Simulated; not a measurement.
**Preparing TiO2 (Pbcn) as a host crystal**

Aim: the runs on the perfect crystal TiO2 (Pbcn) that a defect calculation needs first.

Method: plane-wave PAW DFT, PBEsol; relaxation of the defect-free supercell from random displacements, a test of the host's stability; PAW set soft_1.

## 1. Starting point

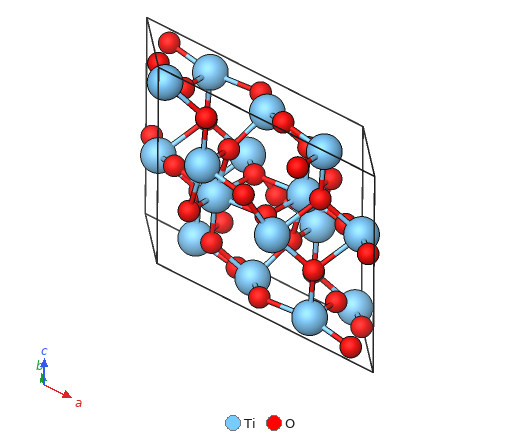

The starting structure, seen slightly off an axis (titanium blue, oxygen red).

The cell holds 48 atoms: 16 Ti and 32 O. Cell: a = 8.637 Å, b = 8.637 Å, c = 8.637 Å, α = 116.6°, β = 101.0°, γ = 111.2°.

## 2. Defect free supercell relaxed from displaced atoms

The input displaces the atoms at random before the relaxation, so that it can leave a symmetric saddle if there is one.

Input file pristine.rattled/input.yaml:

```yaml
crystal:
  lattice:
    - [-4.5384616283, 5.4951486018, 4.8790995231]
    - [4.5384616283, -5.4951486018, 4.8790995231]
    - [4.5384616283, 5.4951486018, -4.8790995231]
  atoms:
    - { symbol: Ti, position: [0.2125945018, 0.125, 0.5875945018] }
    - { symbol: Ti, position: [0.2125945018, 0.625, 0.0875945018] }
    - { symbol: Ti, position: [0.7125945018, 0.125, 0.0875945018] }
    - { symbol: Ti, position: [0.7125945018, 0.625, 0.5875945018] }
    - { symbol: Ti, position: [0.0374054982, 0.125, 0.9124054982] }
    - { symbol: Ti, position: [0.0374054982, 0.625, 0.4124054982] }
    - { symbol: Ti, position: [0.5374054982, 0.125, 0.4124054982] }
    - { symbol: Ti, position: [0.5374054982, 0.625, 0.9124054982] }
    - { symbol: Ti, position: [0.2874054982, 0.375, 0.4124054982] }
    - { symbol: Ti, position: [0.2874054982, 0.875, 0.9124054982] }
    - { symbol: Ti, position: [0.7874054982, 0.375, 0.9124054982] }
    - { symbol: Ti, position: [0.7874054982, 0.875, 0.4124054982] }
    - { symbol: Ti, position: [0.4625945018, 0.375, 0.0875945018] }
    - { symbol: Ti, position: [0.4625945018, 0.875, 0.5875945018] }
    - { symbol: Ti, position: [0.9625945018, 0.375, 0.5875945018] }
    - { symbol: Ti, position: [0.9625945018, 0.875, 0.0875945018] }
    - { symbol: O, position: [0.3496851066, 0.4047940149, 0.6732837766] }
    - { symbol: O, position: [0.3496851066, 0.9047940149, 0.1732837766] }
    - { symbol: O, position: [0.8496851066, 0.4047940149, 0.1732837766] }
    - { symbol: O, position: [0.8496851066, 0.9047940149, 0.6732837766] }
    - { symbol: O, position: [0.4003148934, 0.07359867, 0.5551089083] }
    - { symbol: O, position: [0.4003148934, 0.57359867, 0.0551089083] }
    - { symbol: O, position: [0.9003148934, 0.07359867, 0.0551089083] }
    - { symbol: O, position: [0.9003148934, 0.57359867, 0.5551089083] }
    - { symbol: O, position: [0.2315102383, 0.17640133, 0.8267162234] }
    - { symbol: O, position: [0.2315102383, 0.67640133, 0.3267162234] }
    - { symbol: O, position: [0.7315102383, 0.17640133, 0.3267162234] }
    - { symbol: O, position: [0.7315102383, 0.67640133, 0.8267162234] }
    - { symbol: O, position: [0.0184897617, 0.3452059851, 0.9448910917] }
    - { symbol: O, position: [0.0184897617, 0.8452059851, 0.4448910917] }
    - { symbol: O, position: [0.5184897617, 0.3452059851, 0.4448910917] }
    - { symbol: O, position: [0.5184897617, 0.8452059851, 0.9448910917] }
    - { symbol: O, position: [0.4815102383, 0.1547940149, 0.0551089083] }
    - { symbol: O, position: [0.4815102383, 0.6547940149, 0.5551089083] }
    - { symbol: O, position: [0.9815102383, 0.1547940149, 0.5551089083] }
    - { symbol: O, position: [0.9815102383, 0.6547940149, 0.0551089083] }
    - { symbol: O, position: [0.2684897617, 0.32359867, 0.1732837766] }
    - { symbol: O, position: [0.2684897617, 0.82359867, 0.6732837766] }
    - { symbol: O, position: [0.7684897617, 0.32359867, 0.6732837766] }
    - { symbol: O, position: [0.7684897617, 0.82359867, 0.1732837766] }
    - { symbol: O, position: [0.0996851066, 0.42640133, 0.4448910917] }
    - { symbol: O, position: [0.0996851066, 0.92640133, 0.9448910917] }
    - { symbol: O, position: [0.5996851066, 0.42640133, 0.9448910917] }
    - { symbol: O, position: [0.5996851066, 0.92640133, 0.4448910917] }
    - { symbol: O, position: [0.1503148934, 0.0952059851, 0.3267162234] }
    - { symbol: O, position: [0.1503148934, 0.5952059851, 0.8267162234] }
    - { symbol: O, position: [0.6503148934, 0.0952059851, 0.8267162234] }
    - { symbol: O, position: [0.6503148934, 0.5952059851, 0.3267162234] }
basis:
  ecutwfc: 420
  xc_grid: 2
hamiltonian:
  xc: pbesol
  pseudopotentials: { kind: paw, paw: { folder: soft_1 }, xc_functional: pbe }
kpoints:
  mp_grid: { grid: [1, 1, 1] }
scf:
  occupations: { method: fermi_dirac, width: 0.01 }
  max_iter: 100
  lower_state_search: "off"
output:
  forces: true
relax:
  f_tol: 0.015
  max_steps: 120
  random_displacement: { amplitude: 0.06, seed: 3539 }
checkpoint:
  write: "../pristine.rattled.run"
  compress: false
  write_wavefunctions: false
  write_every: 100000
```

The run is started by

```sh
dft run input.yaml --threads 8 --pin off --max-ram 15073MiB --backend cpu --events-out ev --progress --plain --runs-dir out
```

Numbers of over 12 decimals in the logs are rounded to 6 here.

Output:

```text
[... repeated set-up lines and file paths are left out, and long positions are rounded to six places ...]
Engine: dft, aarch64-unknown-linux-gnu
Pseudopotentials: kind: paw
Pseudopotential: Ti, paw, valence charge 12, recommended cutoff 420 eV (normal), soft_1/Ti.paw
Pseudopotential: O, paw, valence charge 6, recommended cutoff 420 eV (normal), soft_1/O.paw
Functional definition: PBEsol
  exchange = pbesol_x
  correlation = pbesol_c
Crystal: 48 atoms, lattice volume = 486.730 Å³
Basis set: ecut = 420 eV, 9557 PW (Γ), exchange–correlation on 120×120×120 points (8 copies of the dense FFT grid, shifted against one another)
Bands: 240, of which v1, the nominal top of the filled ones, is band 192 counted from 1 (191 counted from 0)
Symmetry: 1 space group operations
k-points: 1
Non-local potential: Ti, projectors of the file, l = 0: 3, l = 1: 2, l = 2: 3, l = 3: 1
Non-local potential: O, projectors of the file, l = 0: 2, l = 1: 2, l = 2: 1
PAW form: soft (Blöchl's): semilocal exchange-correlation on the pseudo side does not see the compensation charge
PAW frozen core: Ti, regenerated for the run's functional, and the local potential with it (the file was generated under x = pbe(κ = 0.804, μ = 0.219515), c = pbe(β = 0.066725))
PAW frozen core: O, regenerated for the run's functional, and the local potential with it (the file was generated under x = pbe(κ = 0.804, μ = 0.219515), c = pbe(β = 0.066725))
PAW one-centre angular grid: Ti, 590 points (default); XC on 64 Gauss nodes
PAW one-centre angular grid: O, 110 points (default); XC on 64 Gauss nodes
Initial density: superposition of atomic densities (chi_scale 0.1, normalization cell, long waves kept (reshape's long-wave potential 0.04 eV rms))
Initial wavefunctions: pseudopotential atomic-orbital guess
Functional: x = pbesol(κ = 0.804, μ = 0.123457), c = pbesol(β = 0.046)
SCF iter   1: F=—  HF=-57596.789795 eV  |F-HF|=—  |Δ(HF+E_count)|=         —  Δρ=5.73e-2  dr2=1.40e1  ethr=3.10e-3  ⟨swp⟩=4.0  Hψ=749  notcnv=0  defer=5
preconditioner: auto → Resta (q_TF=auto, 2.623 Å⁻¹)  ε∞=8.5  [insulator: Δε(μ)=2.695 eV  Ē_g=9.805 eV  σ=0.010 eV  W_gap=1.00  n_scr=150 (ndim 8)  ℏωp=26.9 eV  f_vac=0.000  D(μ)=0.00/eV (n_scr^D=0)  ε∞_Penn≈8.5]
SCF iter   2: F=—  HF=-57595.955794 eV  |F-HF|=—  |Δ(HF+E_count)|=   8.34e-1  Δρ=3.26e-2  dr2=4.32e0  ethr=3.10e-3  ⟨swp⟩=2.0  Hψ=286  notcnv=0  defer=38
SCF iter   3: F=—  HF=-57595.692786 eV  |F-HF|=—  |Δ(HF+E_count)|=   2.63e-1  Δρ=6.29e-3  dr2=2.23e-1  ethr=1.12e-3  ⟨swp⟩=4.0  Hψ=345  notcnv=0  defer=38
SCF iter   4: F=—  HF=-57595.715086 eV  |F-HF|=—  |Δ(HF+E_count)|=   2.23e-2  Δρ=1.83e-3  dr2=2.00e-2  ethr=5.81e-5  ⟨swp⟩=3.0  Hψ=414  notcnv=0  defer=38
SCF iter   5: F=—  HF=-57595.722260 eV  |F-HF|=—  |Δ(HF+E_count)|=   7.17e-3  Δρ=4.51e-4  dr2=1.11e-3  ethr=5.20e-6  ⟨swp⟩=2.0  Hψ=308  notcnv=0  defer=38
SCF iter   6: F=—  HF=-57595.722571 eV  |F-HF|=—  |Δ(HF+E_count)|=   3.11e-4  Δρ=1.33e-4  dr2=9.09e-5  ethr=2.90e-7  ⟨swp⟩=2.0  Hψ=340  notcnv=0  defer=38
SCF iter   7: F=—  HF=-57595.722614 eV  |F-HF|=—  |Δ(HF+E_count)|=   4.35e-5  Δρ=4.55e-5  dr2=8.66e-6  ethr=2.37e-8  ⟨swp⟩=2.0  Hψ=329  notcnv=0  defer=38
SCF iter   8: F=-57595.722616 eV  HF=-57595.722617 eV  |F-HF|=4.54e-7  |Δ(HF+E_count)|=   2.42e-6  Δρ=1.57e-5  dr2=9.96e-7  ethr=1.46e-9  ⟨swp⟩=4.0  Hψ=630  notcnv=0
SCF 1 converged in 8 iterations: F = -57595.722616 eV  dr2 = 9.96e-7
  greatest PAW one-centre occupation: 0.998 electrons in one spin orbital (limit 2), on the Ti atom at site 14 (counted from 0), in its partial waves of l = 0
relax step   1: F+E_penalty+E_count = -57595.72261643 eV  Δ(F+E_penalty+E_count) = +0.000e0 eV  max|allowed force component| = 1.846e0 eV/Å  Δτ_max = 0.0000 Å  (8 SCF iters, dr2 threshold 5.63e-6 eV, accepted)
[... the SCF cycles and remarks between the steps are left out from here to the last step ...]
relax step   2: F+E_penalty+E_count = -57596.64286323 eV  Δ(F+E_penalty+E_count) = -9.202e-1 eV  max|allowed force component| = 7.436e-1 eV/Å  Δτ_max = 0.0754 Å  (7 SCF iters, dr2 threshold 1.00e-4 eV, accepted)
relax step   3: F+E_penalty+E_count = -57597.00359140 eV  Δ(F+E_penalty+E_count) = -3.607e-1 eV  max|allowed force component| = 1.172e-1 eV/Å  Δτ_max = 0.0654 Å  (7 SCF iters, dr2 threshold 3.46e-5 eV, accepted)
relax step   4: F+E_penalty+E_count = -57597.01518363 eV  Δ(F+E_penalty+E_count) = -1.159e-2 eV  max|allowed force component| = 1.430e-2 eV/Å  Δτ_max = 0.0199 Å  (7 SCF iters, dr2 threshold 8.59e-7 eV, accepted)
iter 1 solved again at ethr=1.33e-10 eV; its pass at ethr=3.10e-3 eV (dr2=5.11e-7 eV) is discarded
SCF iter   1: F=—  HF=-57597.015176 eV  |F-HF|=—  |Δ(HF+E_count)|=         —  Δρ=1.11e-5  dr2=5.12e-7  ethr=1.33e-10  ⟨swp⟩=1.0  Hψ=560  notcnv=0  defer=39
SCF iter   2: F=—  HF=-57597.015184 eV  |F-HF|=—  |Δ(HF+E_count)|=   7.79e-6  Δρ=6.57e-6  dr2=2.14e-7  ethr=1.33e-10  ⟨swp⟩=2.0  Hψ=297  notcnv=0  defer=39
SCF iter   3: F=-57597.015184 eV  HF=-57597.015184 eV  |F-HF|=4.07e-9  |Δ(HF+E_count)|=   3.54e-8  Δρ=4.04e-6  dr2=9.77e-8  ethr=2.60e-11  ⟨swp⟩=3.0  Hψ=564  notcnv=0
SCF 5 converged in 3 iterations: F = -57597.015184 eV  dr2 = 9.77e-8
relax step   5: F+E_penalty+E_count = -57597.01518378 eV  Δ(F+E_penalty+E_count) = -1.525e-7 eV  max|allowed force component| = 1.429e-2 eV/Å  Δτ_max = 0.0000 Å  (3 SCF iters, accepted)
SCF converged after 3 iterations
Free energy (F): -57597.015184 eV
Harris-Foulkes:  -57597.015184 eV  (|F-HF|=4.07e-9)
Internal energy: -57597.015184 eV  (E = F + TS)
E sigma→0 (E₀):  -57597.015184 eV
Fermi energy:    10.306252 eV
--- Per-component energies (eV) ---
  E_band       = -2999.547793
  E_kinetic    = 9843.556412
  E_local      = -24526.180858  (includes V_loc(G=0)·N_el)
  E_nonlocal   = 2619.613853
  E_hartree    = 9200.840834
  E_xc         = -4118.139616
  E_vxc        = -5238.840549  (∫ρ·V_xc dr)
  E_paw        = -21259.033264  (= ΣΔE_a)
  E_vpaw       = -4099.403490  (= ΣTr[D̂ρ^β])
  E_aug_tail   = 0.023286  (compensation charges beyond the density's cutoff)
  E_ewald      = -29361.055196
  E_core_change = 3.359366  (= ΣΔE_core)
  E_smearing   = -0.000000  (= −TS)
  E_closure    = 0.000000  (closes the sum)
  Σ components = -57597.015184   (vs F -57597.015184, Δ=0.00e0)
--- Forces (eV/Å), atoms counted from 1 ---
  atom   1  Ti    -0.01429077    -0.00793971    -0.00136427
  atom   2  Ti    -0.00150014    -0.00406378     0.00030526
  atom   3  Ti     0.00027454    -0.00223341     0.00509821
  atom   4  Ti    -0.00241817    -0.01208935     0.00556410
  atom   5  Ti    -0.00343944     0.00194506     0.00060979
  atom   6  Ti     0.00486386    -0.00186828     0.00273190
  atom   7  Ti     0.00196182     0.00794537     0.00658368
  atom   8  Ti     0.00662248    -0.00177877    -0.00846328
  atom   9  Ti    -0.00034118     0.00003795     0.00153846
  atom  10  Ti    -0.00366292     0.01032938    -0.00259532
  atom  11  Ti    -0.00084056     0.00646812    -0.00672943
  atom  12  Ti     0.00428826     0.00565269    -0.00098012
  atom  13  Ti    -0.00053820    -0.00101799    -0.00734754
  atom  14  Ti    -0.00745614    -0.00596710     0.00309958
  atom  15  Ti    -0.01020110    -0.00469506     0.00388018
  atom  16  Ti     0.00564737    -0.00047415    -0.00275215
  atom  17  O      0.00062033    -0.00152280    -0.00194822
  atom  18  O      0.00142321    -0.00788872    -0.00341470
  atom  19  O     -0.00033007    -0.00520320    -0.00231033
  atom  20  O      0.00343758     0.00006532     0.00440799
  atom  21  O     -0.00029923     0.00076946    -0.00193781
  atom  22  O     -0.00280732     0.00721915     0.00863485
  atom  23  O      0.00145354     0.00764792     0.00004557
  atom  24  O      0.00362802     0.00944725    -0.00564684
  atom  25  O      0.00583576     0.00448245    -0.00652771
  atom  26  O      0.00382913     0.00581129    -0.00161533
  atom  27  O      0.00426732     0.00341999     0.00427794
  atom  28  O      0.00183012     0.00630462     0.00099042
  atom  29  O     -0.00117402    -0.00388845     0.00241765
  atom  30  O      0.00232060    -0.00296091     0.00095560
  atom  31  O      0.00268152    -0.00039352     0.00598861
  atom  32  O     -0.00030459     0.00177281    -0.00170836
  atom  33  O      0.00051422     0.00616150    -0.00109343
  atom  34  O     -0.00043689    -0.00319395     0.00111711
  atom  35  O     -0.00175277     0.00363812     0.00134620
  atom  36  O      0.00421657     0.00045256    -0.00108571
  atom  37  O      0.00391688    -0.00427305     0.00076712
  atom  38  O     -0.00508983    -0.00238468     0.00249141
  atom  39  O      0.00461199    -0.00187477    -0.00311123
  atom  40  O     -0.00723793    -0.00880982     0.00064284
  atom  41  O     -0.00146169    -0.00413677     0.00081196
  atom  42  O     -0.00137528    -0.00474164    -0.00329365
  atom  43  O     -0.00200179    -0.00790676     0.00159995
  atom  44  O     -0.00076800    -0.00700108    -0.00535140
  atom  45  O     -0.00755581     0.00134175    -0.00458544
  atom  46  O      0.00427380     0.00339434     0.00482621
  atom  47  O      0.00061236     0.00929818     0.00444988
  atom  48  O      0.00398767     0.00470719    -0.00132643
  max |Σ_I F_I| component: 1.65e-4 eV/Å
--- Relaxed structure (5 steps of the walk, 5 accepted, 0 SCFs on fresh bases) ---
  F+E_penalty+E_count = -57597.01518378 eV   max|allowed force component| = 1.429e-2 eV/Å
  atoms:
    - { symbol: Ti, position: [0.215088, 0.126359, 0.590307] }
    - { symbol: Ti, position: [0.215056, 0.626103, 0.090009] }
    - { symbol: Ti, position: [0.714900, 0.126147, 0.090121] }
    - { symbol: Ti, position: [0.715011, 0.625967, 0.590019] }
    - { symbol: Ti, position: [0.035298, 0.126080, 0.910449] }
    - { symbol: Ti, position: [0.035494, 0.626085, 0.410317] }
    - { symbol: Ti, position: [0.535239, 0.125940, 0.410384] }
    - { symbol: Ti, position: [0.535640, 0.626250, 0.910432] }
    - { symbol: Ti, position: [0.285490, 0.376267, 0.410483] }
    - { symbol: Ti, position: [0.285458, 0.876280, 0.910393] }
    - { symbol: Ti, position: [0.785540, 0.376310, 0.910445] }
    - { symbol: Ti, position: [0.785572, 0.876216, 0.410505] }
    - { symbol: Ti, position: [0.465088, 0.376347, 0.090101] }
    - { symbol: Ti, position: [0.465142, 0.876262, 0.590210] }
    - { symbol: Ti, position: [0.965028, 0.376269, 0.590166] }
    - { symbol: Ti, position: [0.965213, 0.876342, 0.090191] }
    - { symbol: O, position: [0.347005, 0.406018, 0.673710] }
    - { symbol: O, position: [0.346947, 0.905856, 0.173561] }
    - { symbol: O, position: [0.846947, 0.405888, 0.173588] }
    - { symbol: O, position: [0.846858, 0.905775, 0.673597] }
    - { symbol: O, position: [0.403616, 0.077919, 0.558409] }
    - { symbol: O, position: [0.403516, 0.577793, 0.058265] }
    - { symbol: O, position: [0.903452, 0.077767, 0.058194] }
    - { symbol: O, position: [0.903549, 0.577822, 0.558158] }
    - { symbol: O, position: [0.231595, 0.174071, 0.826550] }
    - { symbol: O, position: [0.231635, 0.674023, 0.326490] }
    - { symbol: O, position: [0.731436, 0.173865, 0.326442] }
    - { symbol: O, position: [0.731613, 0.673989, 0.826552] }
    - { symbol: O, position: [0.018872, 0.346106, 0.941829] }
    - { symbol: O, position: [0.018998, 0.846163, 0.441821] }
    - { symbol: O, position: [0.518835, 0.346015, 0.441746] }
    - { symbol: O, position: [0.518860, 0.846103, 0.941697] }
    - { symbol: O, position: [0.481609, 0.155932, 0.058266] }
    - { symbol: O, position: [0.481746, 0.655961, 0.558483] }
    - { symbol: O, position: [0.981681, 0.156005, 0.558476] }
    - { symbol: O, position: [0.981725, 0.655971, 0.058336] }
    - { symbol: O, position: [0.268867, 0.327838, 0.173602] }
    - { symbol: O, position: [0.268829, 0.827942, 0.673625] }
    - { symbol: O, position: [0.768892, 0.327969, 0.673594] }
    - { symbol: O, position: [0.768979, 0.828030, 0.173734] }
    - { symbol: O, position: [0.096868, 0.424100, 0.441871] }
    - { symbol: O, position: [0.096897, 0.924165, 0.941899] }
    - { symbol: O, position: [0.596979, 0.424203, 0.941969] }
    - { symbol: O, position: [0.597004, 0.924193, 0.441994] }
    - { symbol: O, position: [0.153696, 0.096307, 0.326639] }
    - { symbol: O, position: [0.153602, 0.596125, 0.826489] }
    - { symbol: O, position: [0.653566, 0.096227, 0.826513] }
    - { symbol: O, position: [0.653678, 0.596135, 0.326490] }
```

The job ended after 13 s (8 threads of Arm Neoverse N1, shared host; peak memory 0.72 GiB; 86 s of CPU time).

Step by step:

| step | energy less that of the first step (eV) | largest force component (eV/Å) |
| --- | --- | --- |
| 1 | 0.0000 | 1.8463 |
| 2 | -0.9202 | 0.7436 |
| 3 | -1.2810 | 0.1172 |
| 4 | -1.2926 | 0.0143 |
| 5 | -1.2926 | 0.0143 |

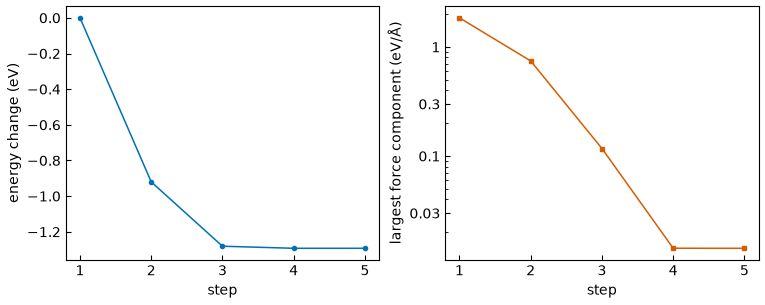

Energy and largest force along the relaxation.

The atoms that moved most (Å, from the sites as typed, ahead of the random displacement, the mean shift of all atoms taken out):

| atom | dx | dy | dz | length |
| --- | --- | --- | --- | --- |
| O27 | -0.017 | 0.016 | -0.017 | 0.029 |
| O28 | -0.017 | 0.017 | -0.016 | 0.028 |
| O32 | -0.016 | -0.017 | 0.016 | 0.028 |
| O26 | -0.017 | 0.016 | -0.016 | 0.028 |
| O48 | -0.016 | 0.016 | 0.016 | 0.028 |
| O30 | -0.016 | -0.016 | 0.016 | 0.028 |
| O25 | -0.016 | 0.016 | -0.016 | 0.028 |
| O31 | -0.017 | -0.016 | 0.015 | 0.028 |

The relaxation ends 27 meV an atom lower than the displaced start, with a largest force component of 0.014 eV/Å.

## 3. What came out

| Item | Value |
| --- | --- |
| symmetric supercell less the displaced and relaxed one | 0.000 eV |

The energy fell by 1.293 eV from the randomly displaced start; against the sites as typed, O27 ends farthest off, by 0.03 Å, once the mean shift is taken out. The displaced cell ends within 0.01 eV of the symmetric one, so no lower structure shows in this supercell. All at zero temperature.

[Logs are printed without paths, hosts, clocks, repeated set-up lines and the standing remarks that a program may print on its own settings, such as how far it seeks lower states.]

[Hosts, paths, dates, database ids (printed as entryN), source tags and the programs' standing remarks are cut or masked in the printed files.]

[Runs of the host that timed out are not shown.]

[For some hosts the program warned that the k-mesh of the response run may be too coarse for force constants and the static dielectric constant; such warnings are not always shown.]
